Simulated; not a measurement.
# The GaAs/InP superlattice along [001]: levels across the interface, part 2 of 4

Wanted: how the levels line up in the GaAs/InP superlattice along [001]. Spin–orbit coupling is left out of the bands throughout.

DFT, LDA, plane-wave PAW, default files, scalar-relativistic.

So far: Set-up; Relaxation.

### Step 3. Layer-resolved bands, DOS and potential

The main run: states along the in-plane path, weighed by the side they lie on, with the projected DOS and the planar potential.

File input.yaml:

```yaml
crystal:
  lattice:
    - [4.0710612267, 0.0, 0.0]
    - [0.0, 4.0710612267, 0.0]
    - [0.0, 0.0, 22.7010982683]
  atoms:
    - { symbol: Ga, position: [0.0, 0.0, -0.0041499073] }
    - { symbol: As, position: [0.5, 0.0, 0.0557961173] }
    - { symbol: Ga, position: [0.5, 0.5, 0.1157231395] }
    - { symbol: As, position: [0.0, 0.5, 0.1757698047] }
    - { symbol: Ga, position: [0.0, 0.0, 0.2358191029] }
    - { symbol: As, position: [0.5, 0.0, 0.295844124] }
    - { symbol: Ga, position: [0.5, 0.5, 0.3559858381] }
    - { symbol: As, position: [0.0, 0.5, 0.4153842882] }
    - { symbol: In, position: [0.0, 0.0, 0.4853138807] }
    - { symbol: P, position: [0.5, 0.0, 0.5502566049] }
    - { symbol: In, position: [0.5, 0.5, 0.6153319871] }
    - { symbol: P, position: [0.0, 0.5, 0.6802989601] }
    - { symbol: In, position: [0.0, 0.0, 0.7452885257] }
    - { symbol: P, position: [0.5, 0.0, 0.810246421] }
    - { symbol: In, position: [0.5, 0.5, 0.8751902338] }
    - { symbol: P, position: [0.0, 0.5, 0.9406750554] }
kpoints:
  mp_grid: { grid: [6, 6, 1] }
scf:
  occupations: { method: fermi_dirac, width: 0.02 }
  n_extra_bands: 19
hamiltonian:
  xc: lda
  pseudopotentials: { kind: paw }
output:
  forces: true
  stress: true
  write_potential: true
  volumetric_format: []
  efg: { contact_densities: true }
  dos:
    projected: true
    de: 0.05
    e_range: [-30, 12]
    nscf_kmesh: { grid: [10, 10, 2] }
    method: { smearing: { sigma: 0.1, scheme: gaussian } }
  eigenstates:
    kpoints:
      - [0.5, 0.5, 0.0]
      - [0.46428571, 0.46428571, 0.0]
      - [0.42857143, 0.42857143, 0.0]
      - [0.39285714, 0.39285714, 0.0]
      - [0.35714286, 0.35714286, 0.0]
      - [0.32142857, 0.32142857, 0.0]
      # [... 26 more points ...]
      - [0.5, 0.4, 0.0]
      - [0.5, 0.45, 0.0]
    e_range: [-8.0, 6.0]
    unfold:
      supercell_matrix: [[1, 0, 0], [0, 1, 0], [0, 0, 1]]
      layers: { axis: 3, edges: [0.12041, 0.30055, 0.61569, 0.80055] }
```

Started as:

```console
dft run input.yaml --threads 4 --pin off --max-ram 10240MiB --backend cpu --events-out ev --progress --plain --runs-dir out
```

Numbers of over 12 decimals in the logs are rounded to 6 here.

Output:

```text
[...]
In: output.efg is read without spin–orbit coupling, which moves field gradients at and beside such atoms by some per cent and up to a factor of two; PAW files take it under magnetization.noncollinear and magnetization.spin_orbit
[...]
Crystal: 16 atoms, lattice volume = 376.238 Å³
Basis set: ecut = 420 eV, 7371 PW (Γ)
Bands: 111, of which v1, the nominal top of the filled ones, is band 92 counted from 1 (91 counted from 0)
Symmetry: 4 space group operations
[...]
k-points: 16 of 36
[...]
SCF iter   1: F=—  HF=-58659.287268 eV  |F-HF|=—  |Δ(HF+E_count)|=         —  Δρ=6.92e-3  dr2=1.76e-1  ethr=1.77e-3  ⟨swp⟩=7.4  Hψ=7499  notcnv=0  defer=15
[...]
SCF iter   9: F=-58659.222451 eV  HF=-58659.222451 eV  |F-HF|=4.90e-8  |Δ(HF+E_count)|=   3.65e-8  Δρ=2.45e-6  dr2=6.40e-8  ethr=5.43e-11  ⟨swp⟩=15.8  Hψ=14859  notcnv=0
SCF 1 converged in 9 iterations: F = -58659.222451 eV  dr2 = 6.40e-8
[...]
NSCF: frozen V_eff on 72 k-points
[...]
SCF converged after 9 iterations
Free energy (F): -58659.222451 eV
[...]
Internal energy: -58659.222448 eV  (E = F + TS)
E sigma→0 (E₀):  -58659.222449 eV
Entropy (-TS):   -0.000003 eV (-0.000 meV/atom)
Fermi energy:    7.738100 eV
[...]
--- Forces (eV/Å), atoms counted from 1 ---
  atom   1  Ga     0.00000000     0.00000000    -0.00479567
  atom   2  As     0.00000000     0.00000000     0.00420498
  atom   3  Ga     0.00000000     0.00000000    -0.00219677
  atom   4  As     0.00000000     0.00000000     0.00138930
  atom   5  Ga     0.00000000     0.00000000     0.00057246
  atom   6  As     0.00000000     0.00000000    -0.00138089
  atom   7  Ga     0.00000000     0.00000000    -0.00315493
  atom   8  As     0.00000000     0.00000000     0.00337877
  atom   9  In     0.00000000     0.00000000    -0.00191670
  atom  10  P      0.00000000     0.00000000     0.00325108
  atom  11  In     0.00000000     0.00000000    -0.00104259
  atom  12  P      0.00000000     0.00000000     0.00114321
  atom  13  In     0.00000000     0.00000000    -0.00181552
  atom  14  P      0.00000000     0.00000000     0.00206602
  atom  15  In     0.00000000     0.00000000    -0.00433654
  atom  16  P      0.00000000     0.00000000     0.00456082
  max |Σ_I F_I| component: 7.30e-5 eV/Å
--- Stress (GPa, compression-positive) ---
       -0.760114       0.000000       0.000000
        0.000000      -0.918115       0.000000
        0.000000       0.000000      -0.000899
  P = ⅓ Tr σ = -0.5597 GPa (-5.597 kbar)
--- PAW observables at the nuclei: V_zz in 10²¹ V/m², potentials from the cell's mean, atoms counted from 1 ---
  atom   1  Ga V_zz =    +2.056548   η = 0.0805   by run symmetry: allowed
            electrostatic potential = -4130.834398 V   contact ρ = 186468.679648 e/Å³
  atom   2  As V_zz =    -0.607505   η = 0.6215   by run symmetry: allowed
            electrostatic potential = -4514.622671 V   contact ρ = 234348.528301 e/Å³
  atom   3  Ga V_zz =    +1.183483   η = 0.0850   by run symmetry: allowed
            electrostatic potential = -4130.889808 V   contact ρ = 186470.349257 e/Å³
  atom   4  As V_zz =    -0.782032   η = 0.1222   by run symmetry: allowed
            electrostatic potential = -4514.611777 V   contact ρ = 234348.697541 e/Å³
  atom   5  Ga V_zz =    +1.215128   η = 0.0597   by run symmetry: allowed
            electrostatic potential = -4130.894481 V   contact ρ = 186470.456450 e/Å³
  atom   6  As V_zz =    -0.781104   η = 0.0007   by run symmetry: allowed
            electrostatic potential = -4514.619015 V   contact ρ = 234348.885547 e/Å³
  atom   7  Ga V_zz =    +1.194171   η = 0.3247   by run symmetry: allowed
            electrostatic potential = -4130.877877 V   contact ρ = 186470.254466 e/Å³
  atom   8  As V_zz =    -3.385735   η = 0.1753   by run symmetry: allowed
            electrostatic potential = -4514.730604 V   contact ρ = 234348.897114 e/Å³
  atom   9  In V_zz =    -1.792953   η = 0.6426   by run symmetry: allowed
            electrostatic potential = -7936.383954 V   contact ρ = 1128465.082318 e/Å³
  atom  10  P  V_zz =    +0.436239   η = 0.2061   by run symmetry: allowed
            electrostatic potential = -1495.566445 V   contact ρ = 15880.637111 e/Å³
  atom  11  In V_zz =    -0.687792   η = 0.2517   by run symmetry: allowed
            electrostatic potential = -7936.356672 V   contact ρ = 1128460.939656 e/Å³
  atom  12  P  V_zz =    +0.467841   η = 0.0067   by run symmetry: allowed
            electrostatic potential = -1495.581576 V   contact ρ = 15880.564319 e/Å³
  atom  13  In V_zz =    -0.724079   η = 0.0607   by run symmetry: allowed
            electrostatic potential = -7936.356329 V   contact ρ = 1128460.732997 e/Å³
  atom  14  P  V_zz =    +0.495902   η = 0.0471   by run symmetry: allowed
            electrostatic potential = -1495.578323 V   contact ρ = 15880.521723 e/Å³
  atom  15  In V_zz =    +0.709298   η = 0.8611   by run symmetry: allowed
            electrostatic potential = -7936.363608 V   contact ρ = 1128461.373966 e/Å³
  atom  16  P  V_zz =    +1.416006   η = 0.3610   by run symmetry: allowed
            electrostatic potential = -1495.418963 V   contact ρ = 15880.624252 e/Å³
--- Band table (eV; the first three rows and the last of 16) ---
  k-point 0: bands = [... 88 lower, 6.8671, 7.4753, 7.4997, 7.5592, 7.9155, 8.6565, 8.7404, 9.0026, ... 15 higher]
  k-point 1: bands = [... 88 lower, 6.8489, 7.0295, 7.1643, 7.3513, 9.0296, 9.1371, 9.2317, 9.3159, ... 15 higher]
  k-point 2: bands = [... 88 lower, 6.5394, 6.6877, 6.7217, 6.9452, 8.8632, 8.9750, 9.1772, 9.3086, ... 15 higher]
  k-point 15: bands = [... 88 lower, 4.9507, 4.9705, 4.9791, 4.9846, 8.9444, 8.9633, 9.3694, 9.3752, ... 15 higher]
```

Run time: 1.7 min. Hardware: 4 threads of Intel Xeon Platinum 8488C (Sapphire Rapids), shared host; peak memory 2.4 GiB; 6.7 min of CPU time.

Reading the cycles: dr2 is the Hartree energy of the density residual (eV), the measure of convergence; HF is the Harris–Foulkes estimate of the energy, which meets the free energy F at convergence.

Numbers from this step:

* gap on the k-mesh: 0.3563 eV
* zero of energy: valence-band maximum
* share of occupied states in no projected shell: 0.0021 of the occupied states in the window

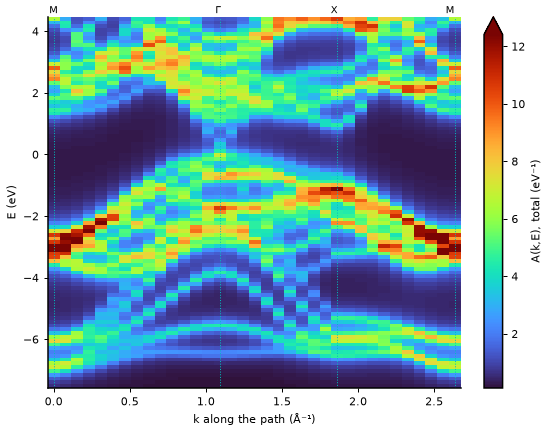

A(k,E), total over k along the path and E. Zero: valence-band maximum.

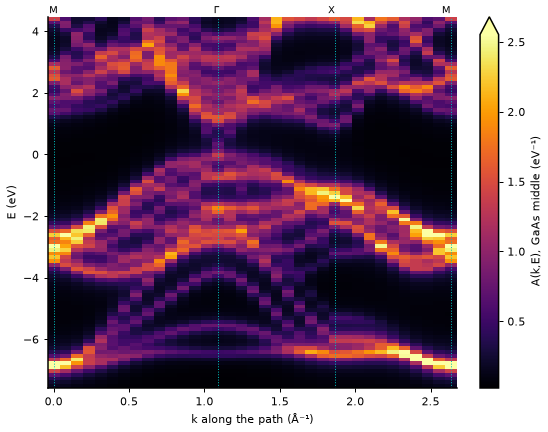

A(k,E), GaAs middle over k along the path and E. Zero: valence-band maximum.

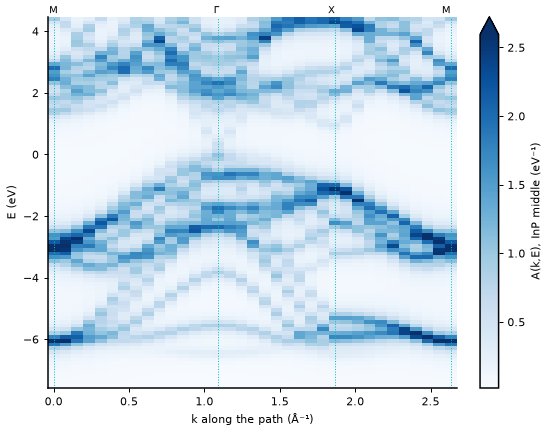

A(k,E), InP middle over k along the path and E. Zero: valence-band maximum.

Peaks of A(k,E) at the labelled points: for each region the eleven nearest the zero at most, each over 6 % of that point's highest, less those above the energy where the solved bands run out; weight and spread sum the levels within three half widths or 0.3 eV, so near peaks share levels. Peaks of the spectral function, the first 40 of 89 rows:

```
point    weight on  E (eV)  A (1/eV)  weight near the peak  rms spread of levels (eV)
    M        total   -6.86     7.238                     4                      0.078
    M        total   -6.04     7.689                     4                      0.066
    M        total   -3.32     10.53                    12                      0.177
    M        total   -3.02     19.01                    16                      0.282
    M        total    -2.6     10.75                    12                        0.2
    M        total     1.4     5.046                     4                      0.209
    M        total    1.82     5.397                     4                      0.209
    M        total    2.48     9.773                     8                      0.181
    M        total    2.82     9.962                     8                      0.181
    M        total     4.5      8.51                     4                      0.028
    M  GaAs middle   -6.84     2.888                 1.486                      0.054
    M  GaAs middle   -3.38     2.221                 2.108                      0.193
    M  GaAs middle   -3.02     2.879                 3.012                      0.319
    M  GaAs middle    -2.6     2.255                  2.03                      0.212
    M  GaAs middle     1.4     0.796                 0.664                      0.208
    M  GaAs middle    1.82     0.946                 0.664                      0.208
    M  GaAs middle    2.48     1.717                 1.351                      0.178
    M  GaAs middle    2.82     1.633                 1.351                      0.178
    M  GaAs middle     4.5     1.817                 0.865                      0.029
    M   InP middle   -6.06      2.88                 1.411                      0.037
    M   InP middle   -3.02     4.147                 2.825                      0.232
    M   InP middle   -2.62     1.606                 2.353                      0.176
    M   InP middle     1.4     1.029                  0.78                      0.208
    M   InP middle    1.82     1.006                  0.78                      0.208
    M   InP middle    2.48     1.862                 1.573                      0.182
    M   InP middle    2.82     2.016                 1.573                      0.182
    M   InP middle     4.5     1.256                 0.583                      0.029
    Γ        total   -2.82     5.573                     4                      0.168
    Γ        total   -2.42     7.898                     5                      0.166
    Γ        total   -1.74     10.65                     6                      0.091
    Γ        total   -0.72     9.189                     4                      0.015
    Γ        total   -0.04     7.049                     4                      0.178
    Γ        total    0.34     3.567                     4                      0.178
    Γ        total    1.16     5.343                     4                      0.178
    Γ        total    1.48     5.755                     6                      0.307
    Γ        total     1.9     6.611                     6                      0.277
    Γ        total    2.34     7.355                     5                      0.191
    Γ        total    3.12      6.48                     4                      0.123
    Γ  GaAs middle   -2.82     1.544                 1.127                      0.157
    Γ  GaAs middle   -2.52     1.614                 1.284                      0.183
```

The DOS has structure finer than the step of the table below, so its rows give means over 2 eV, whole bins alone (the curve runs from -16.8 to 4.21 eV). Peaks (eV: height): total -14.9: 154, -14.3: 126; P 3p -5.9: 4.01, -2.5: 4.60, -1.7: 4.83, -1.2: 3.83; As 4p -6.4: 3.93, -2.5: 4.21, -2.1: 4.18, -1.7: 3.95; Ga 4p -3.6: 1.93, -2.5: 2.18, 2.4: 1.99, 4.1: 3.21; In 5p -9.6: 1.65, -2.5: 1.98, 2.4: 2.41, 4.1: 4.52.

DOS against E, zero at the valence-band maximum; means over each step; 7 of 11 lines; values in states/eV/cell:

```
E (eV)    total     P 3p    As 4p   Ga 4p   In 5p    As 4s     P 3s
   -14     37.5    0.120   0.0649  0.0182  0.0402   0.0915    0.177
   -12     2.28   0.0214   0.0542   0.302   0.111    0.945    0.270
   -10     5.72   0.0747   0.0491   0.558   0.812     1.47     1.90
    -8  0.00964  0.00141  0.00284  2.4e-5  1.6e-5   2.5e-5   3.0e-5
    -6     5.96     1.32     1.32   0.252   0.237    0.198    0.161
    -4     5.06     1.42     1.35   0.762   0.621    0.133    0.165
    -2     11.3     4.00     3.51    1.62    1.49   0.0796   0.0942
     0     1.75    0.613    0.735   0.166   0.153  0.00987  0.00985
     2     7.63    0.907    0.970    1.17    1.15    0.443    0.573
```

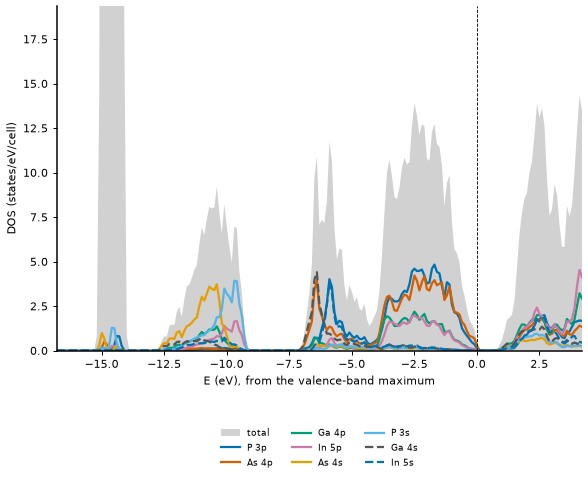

DOS against E. The peaks of deep states run off the scale.

Sums over each group's atoms; a table of it gives point samples, which can step over narrow peaks. Table of DOS of the group by E, zero at the valence-band maximum; 7 of 20 lines; values in states/eV:

```
E (eV)  other atoms: P 3p  other atoms: As 4p  other atoms: Ga 4p  other atoms: In 5p  other atoms: As 4s  other atoms: P 3s  InP middle: P 3p
 -15.0             0.0486               0.182              0.0836              0.0194               0.465             0.0991            4.8e-6
 -12.5            0.00257             0.00861              0.0400              0.0119               0.248             0.0219            8.0e-5
 -10.0             0.0742              0.0301               0.406               0.933               0.713               2.50            0.0408
  -7.5                  0                   0                   0                   0                   0                  0                 0
  -5.0              0.601               0.442              0.0973               0.114               0.144              0.166             0.204
  -2.5               3.33                2.86                1.50                1.42              0.0847              0.111              1.18
   0.0              0.134               0.247              0.0189              0.0339              5.1e-4            0.00101            0.0340
   2.5               1.34                1.28                1.43                1.62               0.484              0.661             0.449
```

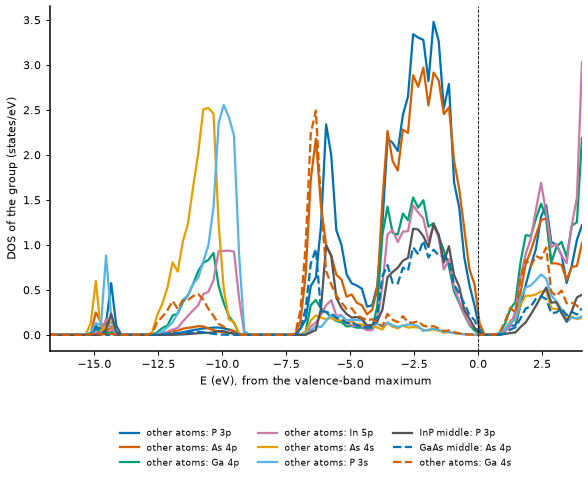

DOS of the group, plotted against E.

Simulated valence spectra by photon energy, shown to 13 eV, since a deeper line would dwarf them at some energies; the 100 % can be that line's tail at the edge; this run's widths, added to any smearing of the DOS itself: Gaussian 0.45 eV, Lorentzian 0.2 eV plus 0.05 an eV of depth. The intensity by binding energy, zero at the valence-band maximum; values in % of the maximum within 13 eV:

```
binding energy (eV)  21.2 eV  100 eV  900 eV  1486.7 eV  8047.8 eV
                  0     13.6    5.58    4.63       5.28       5.12
                  2     99.4    36.9    28.1       33.4       38.8
                  4     32.3    15.6    13.5       16.6       26.3
                  6     36.8    25.8    22.9       30.0       70.2
                  8     2.91    9.46    8.26       8.92       10.1
                 10     10.2    39.1    38.0       46.2       77.9
                 12        -    49.5    46.4       49.4       51.7
```

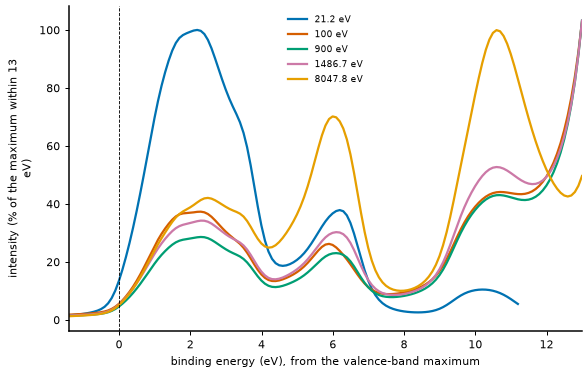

Intensity against binding energy.

Maxima picked by a test of local sharpness, so broad peaks and shoulders can be missing; peaks within 0.45 eV of a curve's cut are left out. Valence peaks, by row:

```
photon energy (eV)  binding energy (eV)  height (% of the maximum within 13 eV)  main shell  its share (%)
              21.2                10.22                                   10.46       In 5p          36.26
              21.2                6.219                                   37.87       As 4p          73.38
              21.2                2.219                                     100       As 4p          61.93
               100                14.82                                    1121       Ga 3d          87.98
               100                10.72                                   44.11       Ga 3d             44
               100                5.869                                   26.23        P 3p           44.9
               100                2.269                                   37.33        P 3p          70.37
               900                14.52                                   789.9       In 4d          62.87
               900                10.67                                   43.05       In 4d          30.43
               900                6.069                                   23.03       As 4p           21.6
               900                2.319                                    28.6       As 4p          41.69
              1487                14.42                                   758.6       In 4d          76.67
              1487                10.62                                   52.72       As 4s          33.62
              1487                6.119                                   30.27       Ga 4s          26.13
              1487                2.319                                   34.25       As 4p          45.65
              8048                14.37                                   296.8       In 4d          89.28
              8048                10.62                                     100       As 4s          60.27
              8048                6.019                                   70.24       In 5s          40.09
              8048                2.469                                   42.08       As 4p          37.63
```

The planar mean, electrostatic potential oscillates, so the rows of the table below give means over windows of 2 Å about each position, cut where the curve ends. Its maxima inside the range that stand out by 2 % of the span (Å: eV): 1.3: -0.146, 2.8: -2.16, 4.0: -0.143, 5.1: -2.15, 6.7: -0.161, 7.8: -2.15, 9.5: -0.0041, 11.8: -2.57, 13.2: -2.53, 14.8: -2.55, 16.2: -2.57, 17.7: -2.56, 19.0: -2.62, 20.7: -2.56. Its first 14 minima: 0.6: -2.49, 2.0: -2.51, 3.3: -2.49, 4.7: -2.47, 6.0: -2.49, 7.5: -2.45, 8.7: -2.51, 11.1: -5.01, 12.5: -5.19, 13.9: -5.00, 15.5: -5.18, 16.9: -5.02, 18.4: -5.16, 19.9: -5.03.

From the valence-band maximum. The planar mean, electrostatic potential by z; means over each step:

```
z (Å)  planar mean, electrostatic potential (eV)
    0                                      -2.05
    2                                      -1.64
    4                                      -1.56
    6                                      -1.62
    8                                      -2.12
   10                                      -1.96
   12                                      -4.04
   14                                      -3.70
   16                                      -4.10
   18                                      -3.94
   20                                      -3.73
   22                                      -3.84
```

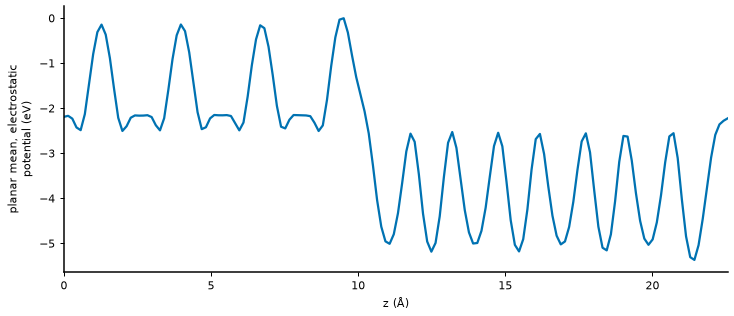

Planar mean, electrostatic potential, plotted against z.

(Part 2 of 4 ends here.)

[Logs are printed without paths, hosts, clocks, repeated set-up lines and the standing remarks that a program may print on its own settings, such as how far it seeks lower states.]

[Hosts, paths, dates, database ids (printed as entryN), source tags and the programs' standing remarks are cut or masked in the printed files.]

[Maps of the electrostatic potential energy from the program leave out the sawtooth potential of an applied field or a dipole correction, so their vacuum need not be flat; work functions include it.]
